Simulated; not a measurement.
**BGeH (singlet): correlated methods under varied settings at distance B2–H3 = 1.431 Å**

Aim: run BGeH (singlet) at one geometry under a spread of methods and options, and see what each costs and gives.

Computed with an electronic-structure code, Gaussian basis. Level: the settings change from run to run.

16 further runs of the same task are left out: 12 that didn't finish, 4 set aside as unsound or not needed.

### Step 1. The system

The geometry derives from a PBE0/def2-TZVP stationary point (not a proven minimum). One bond is set to the value named and the two fragments are kept rigid. No spin-orbit coupling is included. The filled d shell of Ge may be among the frozen orbitals whatever the setting's name suggests; the logs give the count.

3 atoms, charge 0, spin multiplicity 1.

Atoms are counted from 1 here; the program's logs count them from 0.

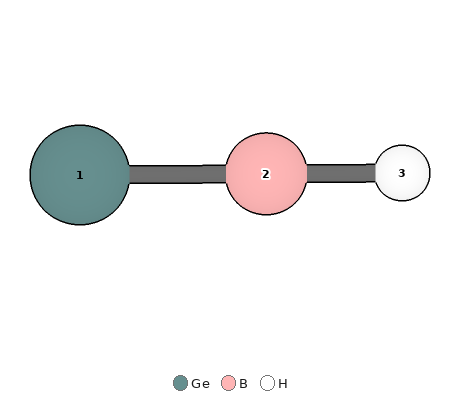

The geometry (germanium teal, boron pink, hydrogen white); atoms are numbered from 1 in the order of the file.

Geometry (Å):

```mol
BGeH
  3D, bonds by distance, orders not assigned

  3  2  0  0  0  0  0  0  0  0999 V2000
    0.0000    0.0000    1.7855 Ge  0  0
    0.0000    0.0000   -0.1773 B   0  0
    0.0000    0.0000   -1.6083 H   0  0
  1  2  8  0
  2  3  8  0
M  END
```

### Step 2. CASSCF(6,3)/STO-3G

File in.yaml:

```yaml
crystal:
  periodic: [false, false, false]
  atoms:
    - {symbol: Ge, position_ang: [0.000000, 0.000000, 1.785540]}
    - {symbol: B, position_ang: [0.000000, 0.000000, -0.177270]}
    - {symbol: H, position_ang: [0.000000, 0.000000, -1.608270]}
basis:
  gaussian: {orbitals: STO-3G}
correlation: {active_space: {window: {electrons: 6, orbitals: 3}}}
```

The run is started by

```bash
$ dft run in.yaml --threads 1 --pin off --events-out ev --progress --plain --max-ram 2393MiB
```

Standard output:

```text
Functional definition: HF
  name "HF"
  cite "Fock, Z. Phys. 61, 126 (1930) doi:10.1007/BF01340294"
  parent pbe
  exchange = exact_x
  correlation = 0
247 factors; integrals over basis functions are off by at most 3.6e-5 eV
mean field evaluation 1: about -56502.2306 eV, gradient 1.3e1 eV
mean field evaluation 2: about -56502.2281 eV, gradient 1.3e1 eV
mean field evaluation 4: about -56503.2688 eV, gradient 2.0e0 eV
mean field evaluation 8: about -56503.3188 eV, gradient 5.3e-4 eV
mean field evaluation 16: about -56495.3323 eV, gradient 1.8e1 eV
mean field evaluation 32: about -56489.3846 eV, gradient 4.2e1 eV
mean field evaluation 64: about -56503.3271 eV, gradient 3.8e-1 eV
mean field -56503.31877180 eV, -2076.4586655385 hartree, gradient 2.7e-6 eV, S^2 0.000000; 6 other end points of the search recorded, 0 dependent functions left out
reference -56503.31877180 eV, -2076.4586655385 hartree; 19, 19 occupied and 5, 5 virtual orbitals, 247 factors
state -56503.31877180 eV, -2076.4586655385 hartree
Total energy: -56503.31877180 eV, -2076.4586655385 hartree
```

Run time: 0.66 s. Hardware: 1 thread of Intel Xeon 6975P-C, shared host.

From the report: 1 determinant; active occupations 2.00, 2.00, 2.00. With so small a space the active step adds no correlation: the energy is the mean field's.

### Step 3. CCSD on UHF/6-31G

in.yaml, as its differences from that of step 2:

```diff
@@ -7,3 +7,5 @@
 basis:
-  gaussian: {orbitals: STO-3G}
-correlation: {active_space: {window: {electrons: 6, orbitals: 3}}}
+  gaussian: {orbitals: 6-31G}
+magnetization: {spin_polarized: true, initial_magnetization: 0}
+correlation: {method: ccsd, electrons: all}
+scf: {lower_state_search: off}
```

The command is unchanged.

Standard output:

```text
Functional definition: HF
  name "HF"
  cite "Fock, Z. Phys. 61, 126 (1930) doi:10.1007/BF01340294"
  parent pbe
  exchange = exact_x
  correlation = 0
these checks for a lower state are left out or cut short: stability, starts, cluster_reference, orbital_swaps, neighbouring_geometries, increment
408 factors; integrals over basis functions are off by at most 4.1e-4 eV
mean field evaluation 1: about -57146.9597 eV, gradient 6.1e0 eV
mean field evaluation 2: about -57146.9604 eV, gradient 6.1e0 eV
mean field evaluation 4: about -57147.5038 eV, gradient 9.8e-1 eV
mean field evaluation 8: about -57147.5246 eV, gradient 1.3e-3 eV
mean field -57147.52460196 eV, -2100.1327931385 hartree, gradient 2.1e-6 eV, S^2 0.000000; 0 other end points of the search recorded, 0 dependent functions left out
reference -57147.52460196 eV, -2100.1327931385 hartree; 19, 19 occupied and 21, 21 virtual orbitals, 408 factors
second order -8.28581989 eV of doubles, -0.00000000 eV of singles
cycle   1  -8.00096189 eV  change    2.8e-1 eV  update   8.9e-2
cycle   2  -8.42905078 eV  change   -4.3e-1 eV  update   3.8e-2
cycle   3  -8.44753974 eV  change   -1.8e-2 eV  update   1.7e-2
cycle   4  -8.44927051 eV  change   -1.7e-3 eV  update   6.7e-3
cycle   5  -8.45552679 eV  change   -6.3e-3 eV  update   4.0e-3
cycle   6  -8.45400641 eV  change    1.5e-3 eV  update   3.2e-3
cycle   7  -8.45324977 eV  change    7.6e-4 eV  update   2.5e-3
cycle   8  -8.45595843 eV  change   -2.7e-3 eV  update   1.3e-3
cycle   9  -8.45547863 eV  change    4.8e-4 eV  update   5.9e-4
cycle  10  -8.45547568 eV  change    2.9e-6 eV  update   2.7e-4
cycle  11  -8.45563693 eV  change   -1.6e-4 eV  update   1.2e-4
cycle  12  -8.45549247 eV  change    1.4e-4 eV  update   4.1e-5
cycle  13  -8.45553234 eV  change   -4.0e-5 eV  update   1.5e-5
Total energy: -57155.98013430 eV, -2100.4435282207 hartree
Checks for a lower state left out: stability, starts, cluster_reference, orbital_swaps, neighbouring_geometries, increment
```

It took 1 s on 1 thread of Intel Xeon 6975P-C, shared host.

From the report: ⟨S²⟩ of the determinant 0.000 (pure singlet: 0.00); correlation -8.4555 eV; T1 0.009; largest double amplitude 0.19.

### Step 4. CCSDT(Q)/B on UHF/STO-3G

in.yaml, as its differences from that of step 3:

```diff
@@ -7,5 +7,5 @@
 basis:
-  gaussian: {orbitals: 6-31G}
+  gaussian: {orbitals: STO-3G, point_charges: [{charge: -0.50, position_ang: [2.780, -0.442, 0.457]}]}
 magnetization: {spin_polarized: true, initial_magnetization: 0}
-correlation: {method: ccsd, electrons: all}
+correlation: {method: ccsdt_q_b, electrons: outside_noble_gas}
 scf: {lower_state_search: off}
```

Launched as before.

Standard output:

```text
Functional definition: HF
  name "HF"
  cite "Fock, Z. Phys. 61, 126 (1930) doi:10.1007/BF01340294"
  parent pbe
  exchange = exact_x
  correlation = 0
these checks for a lower state are left out or cut short: stability, starts, cluster_reference, orbital_swaps, neighbouring_geometries, increment
307 factors; integrals over basis functions are off by at most 3.6e-8 eV
mean field evaluation 1: about -56502.4882 eV, gradient 9.8e0 eV
mean field evaluation 2: about -56502.4878 eV, gradient 9.7e0 eV
mean field evaluation 4: about -56503.6288 eV, gradient 1.4e0 eV
mean field evaluation 8: about -56503.6817 eV, gradient 1.8e-2 eV
mean field -56503.68171300 eV, -2076.4720033816 hartree, gradient 9.4e-7 eV, S^2 0.000000; 0 other end points of the search recorded, 0 dependent functions left out
15 core orbitals not correlated, not the lowest: weight in the atoms' cores, before any rotation towards them, 0.910 or more for the frozen orbitals, at most 0.091 for the correlated occupied ones
reference -56503.68171300 eV, -2076.4720033816 hartree; 4, 4 occupied and 5, 5 virtual orbitals, 307 factors
second order -2.37991612 eV of doubles, -0.00000000 eV of singles
cycle   1  -2.88398356 eV  change   -5.0e-1 eV  update   9.5e-2
cycle   2  -3.24214453 eV  change   -3.6e-1 eV  update   4.5e-2
cycle   3  -3.33432895 eV  change   -9.2e-2 eV  update   1.8e-2
cycle   4  -3.34424473 eV  change   -9.9e-3 eV  update   7.4e-3
cycle   5  -3.34586130 eV  change   -1.6e-3 eV  update   4.5e-3
cycle   6  -3.34606851 eV  change   -2.1e-4 eV  update   3.6e-3
cycle   7  -3.34516520 eV  change    9.0e-4 eV  update   3.1e-3
cycle   8  -3.34569857 eV  change   -5.3e-4 eV  update   2.8e-3
cycle   9  -3.34795290 eV  change   -2.3e-3 eV  update   2.4e-3
cycle  10  -3.34790765 eV  change    4.5e-5 eV  update   1.9e-3
cycle  11  -3.34842720 eV  change   -5.2e-4 eV  update   1.3e-3
cycle  12  -3.34796256 eV  change    4.6e-4 eV  update   6.7e-4
cycle  13  -3.34831309 eV  change   -3.5e-4 eV  update   3.3e-4
cycle  14  -3.34853906 eV  change   -2.3e-4 eV  update   1.2e-4
cycle  15  -3.34860515 eV  change   -6.6e-5 eV  update   5.5e-5
cycle  16  -3.34860679 eV  change   -1.6e-6 eV  update   3.0e-5
cycle  17  -3.34859582 eV  change    1.1e-5 eV  update   1.7e-5
cycle  18  -3.34858336 eV  change    1.2e-5 eV  update   8.4e-6
cycle  19  -3.34858391 eV  change   -5.5e-7 eV  update   4.5e-6
cycle  20  -3.34858460 eV  change   -6.9e-7 eV  update   2.8e-6
cycle  21  -3.34858699 eV  change   -2.4e-6 eV  update   1.9e-6
cycle  22  -3.34858832 eV  change   -1.3e-6 eV  update   9.8e-7
cycle  23  -3.34858762 eV  change    7.0e-7 eV  update   6.0e-7
perturbative correction -0.01426112 eV, -0.0005240864 hartree
Total energy: -56507.04456173 eV, -2076.5955857932 hartree
Checks for a lower state left out: stability, starts, cluster_reference, orbital_swaps, neighbouring_geometries, increment
```

It took 0.33 s on 1 thread of Intel Xeon 6975P-C, shared host.

From the report: ⟨S²⟩ of the determinant 0.000 (pure singlet: 0.00); correlation -3.3628 eV; T1 0.016; largest double amplitude 0.28.

### Step 5. MP2 on RHF/6-31G*

File in.yaml:

```yaml
crystal:
  periodic: [false, false, false]
  atoms:
    - {symbol: Ge, position_ang: [0.000000, 0.000000, 1.785540]}
    - {symbol: B, position_ang: [0.000000, 0.000000, -0.177270]}
    - {symbol: H, position_ang: [0.000000, 0.000000, -1.608270]}
basis:
  gaussian: {orbitals: "6-31G*"}
magnetization: {spin_polarized: false}
correlation: {method: mp2, electrons: outside_noble_gas}
scf: {lower_state_search: off}
```

The command is unchanged.

Standard output:

```text
Functional definition: HF
  name "HF"
  cite "Fock, Z. Phys. 61, 126 (1930) doi:10.1007/BF01340294"
  parent pbe
  exchange = exact_x
  correlation = 0
these checks for a lower state are left out or cut short: stability, starts, cluster_reference, orbital_swaps, neighbouring_geometries, increment
481 factors; integrals over basis functions are off by at most 1.0e-3 eV
mean field evaluation 1: about -57148.5195 eV, gradient 9.1e0 eV
mean field evaluation 2: about -57148.5278 eV, gradient 9.1e0 eV
mean field evaluation 4: about -57149.1248 eV, gradient 1.5e0 eV
mean field evaluation 8: about -57149.1454 eV, gradient 2.8e-1 eV
mean field evaluation 16: about -57149.1465 eV, gradient 2.5e-6 eV
mean field -57149.14651982 eV, -2100.1923975207 hartree, gradient 2.5e-6 eV, S^2 0.000000; 0 other end points of the search recorded, 0 dependent functions left out
15 core orbitals not correlated: weight in the atoms' cores, before any rotation towards them, 1.000 or more for the frozen orbitals, at most 0.000 for the correlated occupied ones
reference -57149.14651982 eV, -2100.1923975207 hartree; 4, 4 occupied and 33, 33 virtual orbitals, 481 factors
second order -3.65683898 eV of doubles, -0.00000000 eV of singles
Total energy: -57152.80335880 eV, -2100.3267838744 hartree
Checks for a lower state left out: stability, starts, cluster_reference, orbital_swaps, neighbouring_geometries, increment
```

Wall time 0.3 s (1 thread of Intel Xeon 6975P-C, shared host).

### Step 6. CCSDT(Q)/cc-pVDZ

in.yaml, as its differences from that of step 5:

```diff
@@ -7,5 +7,7 @@
 basis:
-  gaussian: {orbitals: "6-31G*"}
+  gaussian: {orbitals: cc-pVDZ}
 magnetization: {spin_polarized: false}
-correlation: {method: mp2, electrons: outside_noble_gas}
-scf: {lower_state_search: off}
+hamiltonian: {xc: {name: r2SCAN}}
+correlation: {method: ccsdt_q, electrons: outside_noble_gas}
+scf: {omitted_lower_state_checks: [cluster_reference]}
+output: {forces: true}
```

Same command.

Standard output:

```text
Functional definition: r2SCAN
  name "r2SCAN"
  cite "Furness, Kaplan, Ning, Perdew & Sun, J. Phys. Chem. Lett. 11, 8208 (2020) doi:10.1021/acs.jpclett.0c02405"
  cite "Furness, Kaplan, Ning, Perdew & Sun, J. Phys. Chem. Lett. 11, 9248 (2020) doi:10.1021/acs.jpclett.0c03077"
  parent r2scan
  parameter k0 = 0.174
  parameter k1 = 0.065
  parameter a1 = 4.9479
  exchange = r2scan_x(k0 = k0, k1 = k1, a1 = a1)
  correlation = r2scan_c
these checks for a lower state are left out or cut short: cluster_reference
858 factors; integrals over basis functions are off by at most 2.0e-7 eV
mean field evaluation 1: about -57203.5392 eV, gradient 1.6e1 eV
mean field evaluation 2: about -57203.5406 eV, gradient 1.6e1 eV
mean field evaluation 4: about -57204.5490 eV, gradient 1.8e0 eV
mean field evaluation 8: about -57204.5511 eV, gradient 1.5e0 eV
mean field evaluation 16: about -57203.5392 eV, gradient 1.6e1 eV
mean field evaluation 32: about -57204.4936 eV, gradient 3.5e0 eV
mean field -57204.56459339 eV, -2102.2289741607 hartree, gradient 5.5e-6 eV, S^2 0.000000; 4 other end points of the search recorded, 0 dependent functions left out; unrestricted orbitals would lower it
15 core orbitals not correlated: weight in the atoms' cores, before any rotation towards them, 0.999 or more for the frozen orbitals, at most 0.000 for the correlated occupied ones
reference -57155.79236296 eV, -2100.4366277512 hartree; 4, 4 occupied and 27, 27 virtual orbitals, 858 factors
second order -4.03665087 eV of doubles, -0.17805183 eV of singles
cycle   1  -4.68618038 eV  change   -4.8e-1 eV  update   9.1e-2
cycle   2  -5.06321726 eV  change   -3.8e-1 eV  update   4.7e-2
cycle   3  -5.24383304 eV  change   -1.8e-1 eV  update   2.6e-2
cycle   4  -5.23187956 eV  change    1.2e-2 eV  update   1.3e-2
cycle   5  -5.23886013 eV  change   -7.0e-3 eV  update   1.1e-2
cycle   6  -5.24742590 eV  change   -8.6e-3 eV  update   9.4e-3
cycle   7  -5.25001045 eV  change   -2.6e-3 eV  update   9.0e-3
cycle   8  -5.26102011 eV  change   -1.1e-2 eV  update   8.5e-3
cycle   9  -5.27943265 eV  change   -1.8e-2 eV  update   7.3e-3
cycle  10  -5.28999714 eV  change   -1.1e-2 eV  update   6.0e-3
cycle  11  -5.31170520 eV  change   -2.2e-2 eV  update   4.5e-3
cycle  12  -5.31772032 eV  change   -6.0e-3 eV  update   2.0e-3
cycle  13  -5.32111047 eV  change   -3.4e-3 eV  update   9.4e-4
cycle  14  -5.32187036 eV  change   -7.6e-4 eV  update   3.6e-4
cycle  15  -5.32170841 eV  change    1.6e-4 eV  update   1.7e-4
cycle  16  -5.32161048 eV  change    9.8e-5 eV  update   9.5e-5
cycle  17  -5.32159213 eV  change    1.8e-5 eV  update   4.6e-5
cycle  18  -5.32157419 eV  change    1.8e-5 eV  update   2.3e-5
cycle  19  -5.32156877 eV  change    5.4e-6 eV  update   1.2e-5
cycle  20  -5.32157536 eV  change   -6.6e-6 eV  update   6.6e-6
cycle  21  -5.32158199 eV  change   -6.6e-6 eV  update   5.2e-6
cycle  22  -5.32159709 eV  change   -1.5e-5 eV  update   3.7e-6
cycle  23  -5.32160233 eV  change   -5.2e-6 eV  update   1.7e-6
cycle  24  -5.32160711 eV  change   -4.8e-6 eV  update   1.1e-6
cycle  25  -5.32160820 eV  change   -1.1e-6 eV  update   5.1e-7
cycle  26  -5.32160610 eV  change    2.1e-6 eV  update   3.6e-7
cycle  27  -5.32160636 eV  change   -2.5e-7 eV  update   2.0e-7
perturbative correction -0.07013665 eV, -0.0025774745 hartree
WARN: these amplitudes may be one of several solutions (largest doubles amplitude 0.63, level shift 0.00 eV)
the calculation of the forces begins
Total energy: -57161.18410597 eV, -2100.6347706522 hartree
Atom 0 at     0.000000     0.000000     1.785540 Å, force     0.000000     0.000000     0.726142 eV/Å
Atom 1 at     0.000000     0.000000    -0.177270 Å, force     0.000000    -0.000000    -3.953392 eV/Å
Atom 2 at     0.000000     0.000000    -1.608270 Å, force     0.000000     0.000000     3.227250 eV/Å
Dipole moment:    -0.000000    -0.000000    -0.018814 e Å
Checks for a lower state left out: cluster_reference
```

Wall time 17 s (1 thread of Intel Xeon 6975P-C, shared host); peak memory 0.43 GiB.

From the report: correlation -5.3917 eV; T1 0.015; largest double amplitude 0.63. The orbitals are Kohn-Sham ones, so correlation energy and T1 don't compare with those on Hartree-Fock orbitals. The report flags that the cluster equations may have other roots.

### Step 7. The runs in one table

 † marks a result that the program doubts.

```
                                           level         correlated  functions  energy (eV)    time
                              CASSCF(6,3)/STO-3G                            24  -56503.3188  0.66 s
                               CCSD on UHF/6-31G                all         40  -57155.9801     1 s
CCSDT(Q)/B on UHF/STO-3G (beside a point charge)  outside noble gas         24  -56507.0446  0.33 s
                               MP2 on RHF/6-31G*  outside noble gas         52  -57152.8034   0.3 s
         CCSDT(Q)/cc-pVDZ (on r2SCAN orbitals) †  outside noble gas         46  -57161.1841    17 s
```

### Step 8. What came out

| quantity | value |
| --- | --- |
| runs | 5 |
| quickest | MP2 on RHF/6-31G*, 0.3 s |
| slowest | CCSDT(Q)/cc-pVDZ (on r2SCAN orbitals) †, 17 s |

What this shows: Total energies in different bases, with other cores or another treatment of relativity can't be set against each other. CCSDT(Q)/cc-pVDZ (on r2SCAN orbitals) † took 57 times as long as MP2 on RHF/6-31G*; the jobs differ in more than the method.
